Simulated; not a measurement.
# AlAs+ (quartet): from Hartree-Fock to the top rungs at distance Al1–As2 = 8.827 Å, cc-pVDZ

How much of the correlation energy of AlAs+ (quartet) does each wave-function method recover here?

Program: an electronic-structure code, Gaussian basis. Level of theory: cc-pVDZ, core rule «outside noble gas», up to 19 orbitals frozen. These are calculated values, not measurements.

Plan: UHF; CCSD(T) on ROHF; CCSD(T) on UHF; BCCD(T) on ROHF; CISD; CCSDT(Q) on ROHF; CCSDT(Q) on UHF; CASSCF and MRCISD+Q, 5 electrons in 5 orbitals; CASSCF and NEVPT2, 5 electrons in 5 orbitals; CASSCF and MRCISD+Q, 7 electrons in 8 orbitals; CASSCF and NEVPT2, 7 electrons in 8 orbitals; Full CI.

16 further runs of the same task are left out: 2 for a known fault of the program, 13 that didn't finish, 1 set aside as unsound or not needed.

## (1) The system

The geometry derives from a PBE0/def2-TZVP stationary point (not a proven minimum). One bond is set to the value named and the two fragments are kept rigid. No spin-orbit coupling is included. The filled d shell of As may be among the frozen orbitals whatever the setting's name suggests; the logs give the count.

2 atoms, charge 1, spin multiplicity 4.

Atoms are counted from 1 here; the program's logs count them from 0.

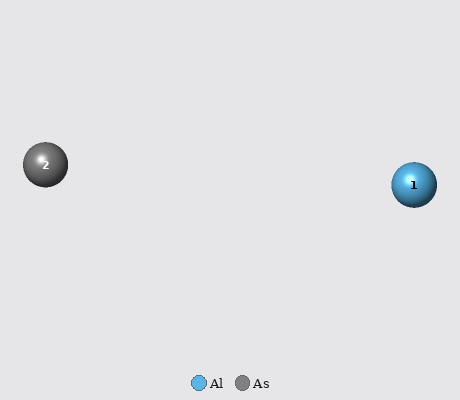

The geometry (aluminium blue, arsenic grey); atoms are numbered from 1 in the order of the file.

As a file:

```tsv
atom	x (Å)	y (Å)	z (Å)
Al1	0.00000	0.00000	0.00000
As2	0.00000	0.00000	8.82700
```

In the tables R marks a restricted open-shell determinant and U an unrestricted one; 'pair' is the active space of 5 electrons in 5 orbitals; 'valence' is the active space of 7 electrons in 8 orbitals; energies count from the table's Hartree-Fock row.

## (2) UHF

in.yaml reads:

```yaml
crystal:
  periodic: [false, false, false]
  atoms:
    - {symbol: Al, position_ang: [0.000000, 0.000000, 0.000000]}
    - {symbol: As, position_ang: [0.000000, 0.000000, 8.827000]}
basis:
  gaussian: {orbitals: cc-pVDZ}
total_charge: 1
magnetization: {spin_polarized: true, initial_magnetization: 3}
hamiltonian: {xc: hf}
output: {orbitals: {seedname: orbitals}}
```

Launch:

```bash
$ dft run in.yaml --threads 1 --pin off --events-out ev --progress --plain --max-ram 2393MiB
```

What it wrote:

```text
Functional definition: HF
  name "HF"
  cite "Fock, Z. Phys. 61, 126 (1930) doi:10.1007/BF01340294"
  parent pbe
  exchange = exact_x
  correlation = 0
511 factors; integrals over basis functions are off by at most 8.8e-5 eV
mean field evaluation 1: about -67370.5912 eV, gradient 6.3e0 eV
mean field evaluation 2: about -67370.5950 eV, gradient 6.3e0 eV
mean field evaluation 4: about -67370.9083 eV, gradient 4.1e-1 eV
mean field evaluation 8: about -67370.9109 eV, gradient 4.7e-6 eV
mean field evaluation 16: about -67368.2760 eV, gradient 7.4e0 eV
mean field evaluation 32: about -67358.5893 eV, gradient 1.0e1 eV
mean field -67370.91086393 eV, -2475.8353086058 hartree, gradient 2.2e-5 eV, S^2 3.750728; 0 other end points of the search recorded, 0 dependent functions left out
reference -67370.91086393 eV, -2475.8353086058 hartree; 24, 21 occupied and 21, 24 virtual orbitals, 511 factors
Total energy: -67370.91086393 eV, -2475.8353086058 hartree
```

It took 0.63 s on 1 thread of Arm Neoverse V2, shared host.

From the report: ⟨S²⟩ of the determinant 3.751 (pure quartet: 3.75).

## (3) CCSD(T) on ROHF

in.yaml reads:

```yaml
crystal:
  periodic: [false, false, false]
  atoms:
    - {symbol: Al, position_ang: [0.000000, 0.000000, 0.000000]}
    - {symbol: As, position_ang: [0.000000, 0.000000, 8.827000]}
basis:
  gaussian: {orbitals: cc-pVDZ}
total_charge: 1
magnetization: {spin_polarized: false, initial_magnetization: 3}
correlation: {method: ccsd_t, electrons: outside_noble_gas}
output: {forces: true}
```

Same command.

What it wrote (excerpt; [...] marks lines left out):

```text
Functional definition: HF
  name "HF"
  cite "Fock, Z. Phys. 61, 126 (1930) doi:10.1007/BF01340294"
  parent pbe
[...]
511 factors; integrals over basis functions are off by at most 8.8e-5 eV
[...]
mean field -67370.89019577 eV, -2475.8345490652 hartree, gradient 9.5e-6 eV, S^2 3.750000; 0 other end points of the search recorded, 0 dependent functions left out
[...]
19 core orbitals not correlated: weight in the atoms' cores, before any rotation towards them, 1.000 or more for the frozen orbitals, at most 0.000 for the correlated occupied ones
reference -67370.89019577 eV, -2475.8345490652 hartree; 5, 2 occupied and 21, 24 virtual orbitals, 511 factors
second order -2.17452187 eV of doubles, -0.00054747 eV of singles
cycle   1  -2.70726398 eV  change   -5.3e-1 eV  update   6.8e-2
[...]
cycle   8  -2.94279922 eV  change   -3.0e-6 eV  update   1.5e-6
perturbative correction -0.01983288 eV, -0.0007288451 hartree
[...]
Total energy: -67373.85282788 eV, -2475.9434237868 hartree
Atom 0 at     0.000000     0.000000     0.000000 Å, force     0.000000    -0.000000     0.001297 eV/Å
Atom 1 at     0.000000     0.000000     8.827000 Å, force     0.000000    -0.000000    -0.001297 eV/Å
Dipole moment:     0.000000     0.000000    -6.303997 e Å
```

Wall time 1.4 s (1 thread of Arm Neoverse V2, shared host).

From the report: correlation -2.9626 eV; T1 0.004; largest double amplitude 0.11.

## (4) CCSD(T) on UHF

in.yaml, as its differences from that of step 3:

```diff
@@ -8,3 +8,3 @@
 total_charge: 1
-magnetization: {spin_polarized: false, initial_magnetization: 3}
+magnetization: {spin_polarized: true, initial_magnetization: 3}
 correlation: {method: ccsd_t, electrons: outside_noble_gas}
```

The command is unchanged.

What it wrote (excerpt; [...] marks lines left out):

```text
Functional definition: HF
  name "HF"
  cite "Fock, Z. Phys. 61, 126 (1930) doi:10.1007/BF01340294"
  parent pbe
[...]
511 factors; integrals over basis functions are off by at most 8.8e-5 eV
[...]
mean field -67370.91086393 eV, -2475.8353086058 hartree, gradient 2.1e-6 eV, S^2 3.750728; 2 other end points of the search recorded, 0 dependent functions left out
19 core orbitals not correlated: weight in the atoms' cores, before any rotation towards them, 1.000 or more for the frozen orbitals, at most 0.000 for the correlated occupied ones
reference -67370.91086393 eV, -2475.8353086058 hartree; 5, 2 occupied and 21, 24 virtual orbitals, 511 factors
second order -2.16934171 eV of doubles, -0.00000000 eV of singles
cycle   1  -2.70232944 eV  change   -5.3e-1 eV  update   6.8e-2
[...]
cycle   9  -2.93862071 eV  change   -4.1e-6 eV  update   5.8e-7
perturbative correction -0.01972541 eV, -0.0007248954 hartree
[...]
Total energy: -67373.86921005 eV, -2475.9440258206 hartree
Atom 0 at     0.000000     0.000000     0.000000 Å, force    -0.000000     0.000000     0.001298 eV/Å
Atom 1 at     0.000000     0.000000     8.827000 Å, force    -0.000000     0.000000    -0.001298 eV/Å
Dipole moment:    -0.000000     0.000000    -6.303981 e Å
```

Run time: 1.3 s. Hardware: 1 thread of Arm Neoverse V2, shared host.

From the report: ⟨S²⟩ of the determinant 3.751 (pure quartet: 3.75); correlation -2.9583 eV; T1 0.005; largest double amplitude 0.11.

## (5) BCCD(T) on ROHF

in.yaml reads:

```yaml
crystal:
  periodic: [false, false, false]
  atoms:
    - {symbol: Al, position_ang: [0.000000, 0.000000, 0.000000]}
    - {symbol: As, position_ang: [0.000000, 0.000000, 8.827000]}
basis:
  gaussian: {orbitals: cc-pVDZ}
total_charge: 1
magnetization: {spin_polarized: false, initial_magnetization: 3}
correlation: {method: bccd_t, electrons: outside_noble_gas}
```

The command is unchanged.

What it wrote (excerpt; [...] marks lines left out):

```text
Functional definition: HF
  name "HF"
  cite "Fock, Z. Phys. 61, 126 (1930) doi:10.1007/BF01340294"
  parent pbe
[...]
511 factors; integrals over basis functions are off by at most 8.8e-5 eV
[...]
mean field -67370.89019577 eV, -2475.8345490652 hartree, gradient 9.5e-6 eV, S^2 3.750000; 0 other end points of the search recorded, 0 dependent functions left out
[...]
19 core orbitals not correlated: weight in the atoms' cores, before any rotation towards them, 1.000 or more for the frozen orbitals, at most 0.000 for the correlated occupied ones
reference -67370.89019577 eV, -2475.8345490652 hartree; 5, 2 occupied and 21, 24 virtual orbitals, 511 factors
second order -2.17452187 eV of doubles, -0.00054747 eV of singles
cycle   1  -2.70799122 eV  change   -5.3e-1 eV  update   6.8e-2
[...]
cycle   8  -2.94276400 eV  change   -4.9e-6 eV  update   2.0e-6
perturbative correction -0.01985119 eV, -0.0007295178 hartree
Total energy: -67373.85281096 eV, -2475.9434231652 hartree
```

Run time: 0.9 s. Hardware: 1 thread of Arm Neoverse V2, shared host.

From the report: correlation -2.9626 eV; largest double amplitude 0.11.

## (6) CISD

in.yaml, as its differences from that of step 5:

```diff
@@ -9,2 +9,2 @@
 magnetization: {spin_polarized: false, initial_magnetization: 3}
-correlation: {method: bccd_t, electrons: outside_noble_gas}
+correlation: {active_space: {ras: {orbitals: [2, 3, 21], electrons: 7, max_holes: 2, max_particles: 2}, fixed_orbitals: true}}
```

Launched as before.

What it wrote:

```text
Functional definition: HF
  name "HF"
  cite "Fock, Z. Phys. 61, 126 (1930) doi:10.1007/BF01340294"
  parent pbe
  exchange = exact_x
  correlation = 0
511 factors; integrals over basis functions are off by at most 8.8e-5 eV
mean field evaluation 1: about -67370.7156 eV, gradient 6.6e0 eV
mean field evaluation 2: about -67370.7171 eV, gradient 6.6e0 eV
mean field evaluation 4: about -67370.7139 eV, gradient 5.7e0 eV
mean field evaluation 8: about -67370.8869 eV, gradient 2.8e-1 eV
mean field -67370.89019577 eV, -2475.8345490652 hartree, gradient 9.5e-6 eV, S^2 3.750000; 0 other end points of the search recorded, 0 dependent functions left out
reference -67370.89019577 eV, -2475.8345490652 hartree; 24, 21 occupied and 21, 24 virtual orbitals, 511 factors
state -67373.67851967 eV, -2475.9370180782 hartree
Total energy: -67373.67851967 eV, -2475.9370180782 hartree
```

Run time: 1.3 s. Hardware: 1 thread of Arm Neoverse V2, shared host.

From the report: 6,478 determinants.

## (7) CCSDT(Q) on ROHF

in.yaml, as its differences from that of step 6:

```diff
@@ -9,2 +9,2 @@
 magnetization: {spin_polarized: false, initial_magnetization: 3}
-correlation: {active_space: {ras: {orbitals: [2, 3, 21], electrons: 7, max_holes: 2, max_particles: 2}, fixed_orbitals: true}}
+correlation: {method: ccsdt_q, electrons: outside_noble_gas}
```

Same command.

What it wrote (excerpt; [...] marks lines left out):

```text
Functional definition: HF
  name "HF"
  cite "Fock, Z. Phys. 61, 126 (1930) doi:10.1007/BF01340294"
  parent pbe
[...]
787 factors; integrals over basis functions are off by at most 3.3e-8 eV
[...]
mean field -67370.89019754 eV, -2475.8345491300 hartree, gradient 2.9e-6 eV, S^2 3.750000; 0 other end points of the search recorded, 0 dependent functions left out
[...]
19 core orbitals not correlated: weight in the atoms' cores, before any rotation towards them, 1.000 or more for the frozen orbitals, at most 0.000 for the correlated occupied ones
reference -67370.89019754 eV, -2475.8345491300 hartree; 5, 2 occupied and 21, 24 virtual orbitals, 787 factors
second order -2.17454216 eV of doubles, -0.00054745 eV of singles
cycle   1  -2.70727966 eV  change   -5.3e-1 eV  update   6.9e-2
[...]
cycle  11  -2.96774860 eV  change    2.4e-7 eV  update   8.7e-8
perturbative correction -0.00157694 eV, -0.0000579515 hartree
Total energy: -67373.85952308 eV, -2475.9436698310 hartree
```

Run time: 3.2 s. Hardware: 1 thread of Arm Neoverse V2, shared host.

From the report: correlation -2.9693 eV; T1 0.004; largest double amplitude 0.11.

## (8) CCSDT(Q) on UHF

in.yaml, as its differences from that of step 7:

```diff
@@ -8,3 +8,3 @@
 total_charge: 1
-magnetization: {spin_polarized: false, initial_magnetization: 3}
+magnetization: {spin_polarized: true, initial_magnetization: 3}
 correlation: {method: ccsdt_q, electrons: outside_noble_gas}
```

Launched as before.

What it wrote (excerpt; [...] marks lines left out):

```text
Functional definition: HF
  name "HF"
  cite "Fock, Z. Phys. 61, 126 (1930) doi:10.1007/BF01340294"
  parent pbe
[...]
787 factors; integrals over basis functions are off by at most 3.3e-8 eV
[...]
mean field -67370.91086568 eV, -2475.8353086702 hartree, gradient 1.2e-6 eV, S^2 3.750728; 4 other end points of the search recorded, 0 dependent functions left out
19 core orbitals not correlated: weight in the atoms' cores, before any rotation towards them, 1.000 or more for the frozen orbitals, at most 0.000 for the correlated occupied ones
reference -67370.91086568 eV, -2475.8353086702 hartree; 5, 2 occupied and 21, 24 virtual orbitals, 787 factors
second order -2.16936200 eV of doubles, -0.00000000 eV of singles
cycle   1  -2.70234494 eV  change   -5.3e-1 eV  update   6.9e-2
[...]
cycle  11  -2.96345276 eV  change    2.3e-7 eV  update   8.4e-8
perturbative correction -0.00156248 eV, -0.0000574201 hartree
Total energy: -67373.87588092 eV, -2475.9442709707 hartree
```

It took 2.9 s on 1 thread of Arm Neoverse V2, shared host.

From the report: ⟨S²⟩ of the determinant 3.751 (pure quartet: 3.75); correlation -2.9650 eV; T1 0.005; largest double amplitude 0.11.

[end of part 1 of 2]
